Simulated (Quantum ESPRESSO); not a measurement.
HfTi: geometry relaxation (part 1 of 2)

The run: geometry relaxation of HfTi (P1, 4 atoms in the cell). Method and program: Kohn-Sham DFT of a periodic cell, PBEsol with D3(BJ), GBRV 1.5 PBEsol, no spin polarisation (Quantum ESPRESSO 7.5).

The structure derives from a Materials Project entry.

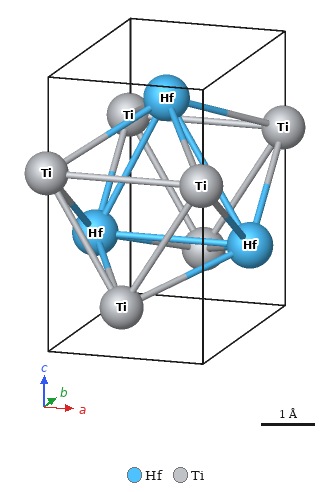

**Figure 1.** The starting structure (ball-and-stick view of the cell of the calculation, seen slightly off an axis). An atom can appear more than once, as a periodic image. Near neighbours in the periodic cell (some may lie outside the picture): Hf has 6 Hf at 2.97 to 3.21 Å and 6 Ti at 2.80 to 3.16 Å; Ti has 6 Hf at 2.80 to 3.16 Å and 6 Ti at 2.91 to 3.26 Å.

Input file
```
&CONTROL
  calculation = 'relax'
  prefix = 'pwscf'
  outdir = './tmp'
  pseudo_dir = './pseudo'
  tprnfor = .true.
  disk_io = 'low'
  nstep = 40
  forc_conv_thr = 0.0004
  etot_conv_thr = 1d-05
/
&SYSTEM
  ibrav = 0
  A = 3.0861483
  nat = 4
  ntyp = 2
  ecutwfc = 45
  ecutrho = 360
  nbnd = 33
  occupations = 'smearing'
  smearing = 'fd'
  degauss = 0.01469973
  vdw_corr = 'grimme-d3'
  dftd3_version = 4
/
&ELECTRONS
  conv_thr = 8d-10
  electron_maxstep = 120
  mixing_beta = 0.5
  mixing_mode = 'TF'
/
&IONS
  ion_dynamics = 'bfgs'
/
ATOMIC_SPECIES
Hf   178.4900 hf_pbesol_v1.uspp.F.UPF
Ti    47.8670 ti_pbesol_v1.4.uspp.F.UPF
CELL_PARAMETERS alat
  -1.0000000000    0.0000000000    0.0000000000
   0.0000000000    0.0000000000   -1.5648176531
   0.0000000000   -1.7320508059    0.0000000000
ATOMIC_POSITIONS alat
Hf    -0.0418465100   -0.5708325383   -0.7725320261
Hf    -0.4984380900   -1.4563150552   -0.7838290707
Ti    -0.4685837800   -0.3113800052   -0.0153082355
Ti    -0.9911316300   -1.1255740129   -1.5579659738
K_POINTS automatic
5 3 3 0 0 0
```

Hardware: 1 thread of Intel Xeon (Granite Rapids), 16 GiB of memory available, shared host.

Command:
```bash
OMP_NUM_THREADS=1 pw.x -in pw.in > pw.out
```

The program's output
```
This program is part of the open-source Quantum ESPRESSO suite
     for quantum simulation of materials; please cite
         "P. Giannozzi et al., J. Phys.:Condens. Matter 21 395502 (2009);
         "P. Giannozzi et al., J. Phys.:Condens. Matter 29 465901 (2017);
         "P. Giannozzi et al., J. Chem. Phys. 152 154105 (2020);
          URL
     in publications or presentations arising from this work. More details at

     G-vector sticks info
     --------------------
     sticks:   dense  smooth     PW     G-vecs:    dense   smooth      PW
     Sum        1525     767    225                62045    21937    3475

     Using Slab Decomposition

     bravais-lattice index     =            0
     lattice parameter (alat)  =       5.8320  a.u.
     unit-cell volume          =     537.6150 (a.u.)^3
     number of atoms/cell      =            4
     number of atomic types    =            2
     number of electrons       =        48.00
     number of Kohn-Sham states=           33
     kinetic-energy cutoff     =      45.0000  Ry
     charge density cutoff     =     360.0000  Ry
     scf convergence threshold =      8.0E-10
     mixing beta               =       0.5000
     number of iterations used =            8  TF        mixing
     energy convergence thresh.=      1.0E-05
     force convergence thresh. =      4.0E-04
     Exchange-correlation= SLA  PW   PSX  PSC
                           (   1   4  10   8   0   0   0)
     nstep                     =           40

     celldm(1)=   5.831975  celldm(2)=   0.000000  celldm(3)=   0.000000
     celldm(4)=   0.000000  celldm(5)=   0.000000  celldm(6)=   0.000000

     crystal axes: (cart. coord. in units of alat)
               a(1) = (  -1.000000   0.000000   0.000000 )
               a(2) = (   0.000000   0.000000  -1.564818 )
               a(3) = (   0.000000  -1.732051   0.000000 )

     reciprocal axes: (cart. coord. in units 2 pi/alat)
               b(1) = ( -1.000000 -0.000000 -0.000000 )
               b(2) = ( -0.000000 -0.000000 -0.639052 )
               b(3) = ( -0.000000 -0.577350 -0.000000 )

     PseudoPot. # 1 for Hf read from file:
     hf_pbesol_v1.uspp.F.UPF
     Pseudo is Ultrasoft + core correction, Zval = 12.0
     Generated by new atomic code, or converted to UPF format
     Using radial grid of  921 points,  8 beta functions with:
                l(1) =   0
                l(2) =   0
                l(3) =   0
                l(4) =   1
                l(5) =   1
                l(6) =   2
                l(7) =   2
                l(8) =   3
     Q(r) pseudized with  6 coefficients,  rinner =    1.200   1.200   1.200
                                                       1.200   1.200   1.200
                                                       1.200

     PseudoPot. # 2 for Ti read from file:
     ti_pbesol_v1.4.uspp.F.UPF
     Pseudo is Ultrasoft + core correction, Zval = 12.0
     Generated by new atomic code, or converted to UPF format
     Using radial grid of  851 points,  6 beta functions with:
                l(1) =   0
                l(2) =   0
                l(3) =   1
                l(4) =   1
                l(5) =   2
                l(6) =   2
     Q(r) pseudized with  6 coefficients,  rinner =    1.000   1.000   1.000
                                                       1.000   1.000

     atomic species   valence    mass     pseudopotential
     Hf               12.00   178.49000     Hf( 1.00)
     Ti               12.00    47.86700     Ti( 1.00)

     No symmetry found

   Cartesian axes

     site n.     atom                  positions (alat units)
         1        Hf     tau(   1) = (  -0.0418465  -0.5708325  -0.7725320  )
         2        Hf     tau(   2) = (  -0.4984381  -1.4563151  -0.7838291  )
         3        Ti     tau(   3) = (  -0.4685838  -0.3113800  -0.0153082  )
         4        Ti     tau(   4) = (  -0.9911316  -1.1255740  -1.5579660  )

     --------------------------------------------
     DFT-D3 Dispersion Correction (3-body terms):
     --------------------------------------------
       Reference C6 values for interpolation:

         atom   Coordination number   C6
         Ti         0.000          2723.84
         Ti         1.830           604.00
         Ti         3.868           643.18
         Hf         0.000          2882.48
         Hf         1.925          1560.77
         Hf         3.884           841.95

       Values used:

         atom   Coordination number  R0_AB[au]  C6      C8
         Hf        11.631            4.011    841.95 170130.07
         Hf        11.524            4.011    841.95 170130.07
         Ti         9.950            3.557    643.18  76289.64
         Ti         9.960            3.557    643.18  76289.64

         Molecular C6 ( Ry / a.u.^6 ) =     11807.13

     number of k points=    23  Fermi-Dirac smearing, width (Ry)=  0.0147
                       cart. coord. in units 2pi/alat
        k(    1) = (  -0.0000000  -0.0000000  -0.0000000), wk =   0.0444444
        k(    2) = (  -0.0000000  -0.1924501  -0.0000000), wk =   0.0888889
        k(    3) = (  -0.0000000  -0.0000000  -0.2130174), wk =   0.0888889
        k(    4) = (  -0.0000000  -0.1924501  -0.2130174), wk =   0.0888889
        k(    5) = (  -0.2000000  -0.0000000  -0.0000000), wk =   0.0888889
        k(    6) = (  -0.2000000  -0.1924501  -0.0000000), wk =   0.0888889
        k(    7) = (  -0.2000000  -0.0000000  -0.2130174), wk =   0.0888889
        k(    8) = (  -0.2000000  -0.1924501  -0.2130174), wk =   0.0888889
        k(    9) = (  -0.4000000  -0.0000000  -0.0000000), wk =   0.0888889
        k(   10) = (  -0.4000000  -0.1924501  -0.0000000), wk =   0.0888889
        k(   11) = (  -0.4000000  -0.0000000  -0.2130174), wk =   0.0888889
        k(   12) = (  -0.4000000  -0.1924501  -0.2130174), wk =   0.0888889
        k(   13) = (   0.0000000   0.1924501  -0.2130174), wk =   0.0888889
        k(   14) = (   0.2000000  -0.1924501   0.0000000), wk =   0.0888889
        k(   15) = (   0.2000000   0.0000000  -0.2130174), wk =   0.0888889
        k(   16) = (   0.2000000   0.1924501  -0.2130174), wk =   0.0888889
        k(   17) = (   0.2000000  -0.1924501   0.2130174), wk =   0.0888889
        k(   18) = (  -0.2000000   0.1924501   0.2130174), wk =   0.0888889
        k(   19) = (   0.4000000  -0.1924501   0.0000000), wk =   0.0888889
        k(   20) = (   0.4000000   0.0000000  -0.2130174), wk =   0.0888889
        k(   21) = (   0.4000000   0.1924501  -0.2130174), wk =   0.0888889
        k(   22) = (   0.4000000  -0.1924501   0.2130174), wk =   0.0888889
        k(   23) = (  -0.4000000   0.1924501   0.2130174), wk =   0.0888889

     Dense  grid:    62045 G-vectors     FFT dimensions: (  36,  60,  64)

     Smooth grid:    21937 G-vectors     FFT dimensions: (  25,  40,  45)

     Check: negative core charge=   -0.000007

     Initial potential from superposition of free atoms

     starting charge      41.9999, renormalised to      48.0000

     negative rho (up, down):  2.495E-01 0.000E+00
     Starting wfcs are   46 randomized atomic wfcs

     Self-consistent Calculation

     iteration #  1     ecut=    45.00 Ry     beta= 0.50
     Davidson diagonalization with overlap
     ethr =  1.00E-02,  avg # of iterations =  3.0

     negative rho (up, down):  2.118E-01 0.000E+00

     total energy              =    -555.74307670 Ry
     estimated scf accuracy    <       7.45569453 Ry

     iteration #  2     ecut=    45.00 Ry     beta= 0.50
     Davidson diagonalization with overlap
     ethr =  1.00E-02,  avg # of iterations =  2.0

     negative rho (up, down):  1.968E-01 0.000E+00

     total energy              =    -555.24260356 Ry
     estimated scf accuracy    <       1.75936739 Ry

     iteration #  3     ecut=    45.00 Ry     beta= 0.50
     Davidson diagonalization with overlap
     ethr =  3.67E-03,  avg # of iterations =  4.8

     negative rho (up, down):  2.060E-01 0.000E+00

     total energy              =    -555.33899759 Ry
     estimated scf accuracy    <       1.60691002 Ry

     iteration #  4     ecut=    45.00 Ry     beta= 0.50
     Davidson diagonalization with overlap
     ethr =  3.35E-03,  avg # of iterations =  2.0

     negative rho (up, down):  2.106E-01 0.000E+00

     total energy              =    -555.44459969 Ry
     estimated scf accuracy    <       0.54677332 Ry

     iteration #  5     ecut=    45.00 Ry     beta= 0.50
     Davidson diagonalization with overlap
     ethr =  1.14E-03,  avg # of iterations =  2.0

     negative rho (up, down):  2.155E-01 0.000E+00

     total energy              =    -555.49672114 Ry
     estimated scf accuracy    <       0.05080069 Ry

     iteration #  6     ecut=    45.00 Ry     beta= 0.50
     Davidson diagonalization with overlap
     ethr =  1.06E-04,  avg # of iterations =  4.7

     negative rho (up, down):  2.265E-01 0.000E+00

     total energy              =    -555.50056646 Ry
     estimated scf accuracy    <       0.02334785 Ry

     iteration #  7     ecut=    45.00 Ry     beta= 0.50
     Davidson diagonalization with overlap
     ethr =  4.86E-05,  avg # of iterations =  5.5

     negative rho (up, down):  2.287E-01 0.000E+00

     total energy              =    -555.50193229 Ry
     estimated scf accuracy    <       0.02581601 Ry

     iteration #  8     ecut=    45.00 Ry     beta= 0.50
     Davidson diagonalization with overlap
     ethr =  4.86E-05,  avg # of iterations =  2.3

     negative rho (up, down):  2.278E-01 0.000E+00

     total energy              =    -555.50566211 Ry
     estimated scf accuracy    <       0.00358014 Ry

     iteration #  9     ecut=    45.00 Ry     beta= 0.50
     Davidson diagonalization with overlap
     ethr =  7.46E-06,  avg # of iterations =  3.9

     negative rho (up, down):  2.271E-01 0.000E+00

     total energy              =    -555.50565249 Ry
     estimated scf accuracy    <       0.00110985 Ry

     iteration # 10     ecut=    45.00 Ry     beta= 0.50
     Davidson diagonalization with overlap
     ethr =  2.31E-06,  avg # of iterations =  4.3

     negative rho (up, down):  2.270E-01 0.000E+00

     total energy              =    -555.50573476 Ry
     estimated scf accuracy    <       0.00003907 Ry

[... 163 further cycles ...]
     iteration #  1     ecut=    45.00 Ry     beta= 0.50
     Davidson diagonalization with overlap
     ethr =  1.00E-06,  avg # of iterations =  2.0

     Threshold (ethr) on eigenvalues was too large:
     Diagonalizing with lowered threshold

     Davidson diagonalization with overlap
     ethr =  6.52E-08,  avg # of iterations =  2.0

     negative rho (up, down):  2.289E-01 0.000E+00

     total energy              =    -555.51455013 Ry
     estimated scf accuracy    <       0.00003348 Ry

     iteration #  2     ecut=    45.00 Ry     beta= 0.50
     Davidson diagonalization with overlap
     ethr =  6.98E-08,  avg # of iterations =  2.8

     negative rho (up, down):  2.289E-01 0.000E+00

     total energy              =    -555.51455128 Ry
     estimated scf accuracy    <       0.00004188 Ry

     iteration #  3     ecut=    45.00 Ry     beta= 0.50
     Davidson diagonalization with overlap
     ethr =  6.98E-08,  avg # of iterations =  1.5

     negative rho (up, down):  2.289E-01 0.000E+00

     total energy              =    -555.51455430 Ry
     estimated scf accuracy    <       0.00000306 Ry

     iteration #  4     ecut=    45.00 Ry     beta= 0.50
     Davidson diagonalization with overlap
     ethr =  6.37E-09,  avg # of iterations =  2.7

     negative rho (up, down):  2.289E-01 0.000E+00

     total energy              =    -555.51455454 Ry
     estimated scf accuracy    <       0.00000030 Ry

     iteration #  5     ecut=    45.00 Ry     beta= 0.50
     Davidson diagonalization with overlap
     ethr =  6.20E-10,  avg # of iterations =  2.9

     negative rho (up, down):  2.289E-01 0.000E+00

     total energy              =    -555.51455457 Ry
     estimated scf accuracy    <       0.00000005 Ry

     iteration #  6     ecut=    45.00 Ry     beta= 0.50
     Davidson diagonalization with overlap
     ethr =  1.11E-10,  avg # of iterations =  3.5

     negative rho (up, down):  2.289E-01 0.000E+00

     total energy              =    -555.51455458 Ry
     estimated scf accuracy    <          8.8E-10 Ry

     iteration #  7     ecut=    45.00 Ry     beta= 0.50
     Davidson diagonalization with overlap
     ethr =  1.83E-12,  avg # of iterations =  5.1

     negative rho (up, down):  2.289E-01 0.000E+00

     total energy              =    -555.51455458 Ry
     estimated scf accuracy    <          5.2E-10 Ry

     iteration #  8     ecut=    45.00 Ry     beta= 0.50
     Davidson diagonalization with overlap
     ethr =  1.08E-12,  avg # of iterations =  2.0

     negative rho (up, down):  2.289E-01 0.000E+00

     total energy              =    -555.51455458 Ry
     estimated scf accuracy    <          2.3E-10 Ry

     iteration #  9     ecut=    45.00 Ry     beta= 0.50
     Davidson diagonalization with overlap
     ethr =  4.76E-13,  avg # of iterations =  2.5

     negative rho (up, down):  2.289E-01 0.000E+00

     total energy              =    -555.51455458 Ry
     estimated scf accuracy    <          9.0E-12 Ry

     iteration # 10     ecut=    45.00 Ry     beta= 0.50
     Davidson diagonalization with overlap
     ethr =  1.00E-13,  avg # of iterations =  2.2

     negative rho (up, down):  2.289E-01 0.000E+00

     End of self-consistent calculation

          k =-0.0000-0.0000-0.0000 (  2747 PWs)   bands (ev):

   -47.6167 -47.5583 -42.7084 -42.6690 -19.1800 -19.1599 -19.0746 -18.9537
   -18.8870 -18.8827 -16.7038 -16.3220 -16.2565 -16.0914 -15.9104 -15.9075
     7.0550  10.7569  10.8181  11.7796  11.8943  13.2685  14.4379  14.7333
    14.7482  14.7954  14.8076  15.1011  15.3946  15.5473  15.6078  15.7937
    15.8181

          k =-0.0000-0.1925-0.0000 (  2730 PWs)   bands (ev):

   -47.6022 -47.5730 -42.6986 -42.6789 -19.1385 -19.1076 -19.0959 -18.9612
   -18.9360 -18.9006 -16.5146 -16.3060 -16.2733 -16.1184 -16.0462 -15.9543
     7.8742   9.7380  11.4545  11.9436  12.4134  13.3294  13.7449  13.9375
    14.6785  14.8902  14.9904  14.9954  15.2061  15.2262  15.4255  15.8923
    16.2618

          k =-0.0000-0.0000-0.2130 (  2750 PWs)   bands (ev):

   -47.6165 -47.5582 -42.7090 -42.6690 -19.1895 -19.1252 -19.0831 -18.9517
   -18.8863 -18.8819 -16.6875 -16.3735 -16.2490 -16.0949 -15.9113 -15.9087
     7.8832  10.2785  10.6911  11.3249  12.8169  13.1218  14.0019  14.5775
    14.5793  14.6135  14.8643  14.9861  15.0139  15.0296  15.6577  16.6962
    16.7455

          k =-0.0000-0.1925-0.2130 (  2742 PWs)   bands (ev):

   -47.6020 -47.5729 -42.6990 -42.6791 -19.1171 -19.1145 -19.0912 -18.9634
   -18.9343 -18.8995 -16.5031 -16.3424 -16.2795 -16.1146 -16.0491 -15.9560
     8.6721  10.1929  10.8564  11.4446  12.7314  13.2881  13.4572  14.0523
    14.3907  14.4276  14.9427  15.0154  15.0421  15.1195  15.3128  16.1247
    16.7921

          k =-0.2000-0.0000-0.0000 (  2741 PWs)   bands (ev):

   -47.6011 -47.5538 -42.6978 -42.6659 -19.1455 -19.1364 -19.0677 -19.0177
   -18.9603 -18.9082 -16.6104 -16.3056 -16.2696 -16.2518 -16.1249 -15.9666
     7.9402  11.5213  11.6352  12.0154  12.2328  12.8882  13.7394  13.8448
    14.2038  14.5667  15.0066  15.0639  15.2585  15.5005  15.5401  15.8398
    16.7468

          k =-0.2000-0.1925-0.0000 (  2745 PWs)   bands (ev):

   -47.5893 -47.5656 -42.6899 -42.6739 -19.1192 -19.1090 -19.0848 -19.0207
   -18.9807 -18.9217 -16.5179 -16.2925 -16.2865 -16.2656 -16.1684 -16.0055
     8.6612  10.4605  11.9437  12.3409  12.4922  12.8009  13.1435  13.4474
    14.2570  14.7390  14.8711  14.9148  14.9843  15.2650  15.6772  16.2628
    16.7476

          k =-0.2000-0.0000-0.2130 (  2717 PWs)   bands (ev):

   -47.6009 -47.5537 -42.6983 -42.6659 -19.1529 -19.1138 -19.0793 -19.0184
   -18.9629 -18.9072 -16.5985 -16.3399 -16.2685 -16.2389 -16.1206 -15.9679
     8.7347  10.9123  11.5063  11.9945  12.8807  13.1660  13.2532  13.8601
    14.0066  14.3051  14.3796  14.9238  15.0757  15.3058  15.7238  16.6564
    16.7518

          k =-0.2000-0.1925-0.2130 (  2734 PWs)   bands (ev):

   -47.5892 -47.5656 -42.6902 -42.6740 -19.1170 -19.1056 -19.0871 -19.0250
   -18.9804 -18.9205 -16.5070 -16.3172 -16.2764 -16.2641 -16.1685 -16.0074
     9.3814  10.8622  11.3066  11.8030  12.9088  12.9588  13.2127  13.6722
    14.1191  14.2650  14.3449  14.8523  15.1117  15.1465  15.5824  16.3613
    17.0026

          k =-0.4000-0.0000-0.0000 (  2734 PWs)   bands (ev):

   -47.5702 -47.5520 -42.6770 -42.6648 -19.1128 -19.0908 -19.0905 -19.0643
   -19.0617 -18.9709 -16.5307 -16.4774 -16.3816 -16.2721 -16.2510 -16.1347
    10.0696  12.0580  12.0905  12.5031  12.5062  12.5277  12.6446  12.8161
    14.1697  14.3065  14.3770  14.8233  15.0791  15.6332  16.4898  16.6867
    17.2911

          k =-0.4000-0.1925-0.0000 (  2736 PWs)   bands (ev):

   -47.5656 -47.5565 -42.6739 -42.6678 -19.1588 -19.1391 -19.0838 -19.0708
   -18.9865 -18.9498 -16.6532 -16.6041 -16.2670 -16.2565 -16.1770 -16.0757
    10.2864  11.1720  11.8803  12.0170  12.0206  12.2102  13.0638  13.2694
    14.3229  14.5463  14.6196  14.8024  15.0692  15.3817  16.5733  17.1082
    17.6585
```

Timing: the PBEsol+D3(BJ) relaxation behind this (4 atoms in its input) took 8.3 min (wall time) on one thread of Intel Xeon 6975P-C (Granite Rapids). The machine was shared, so the time is rough.
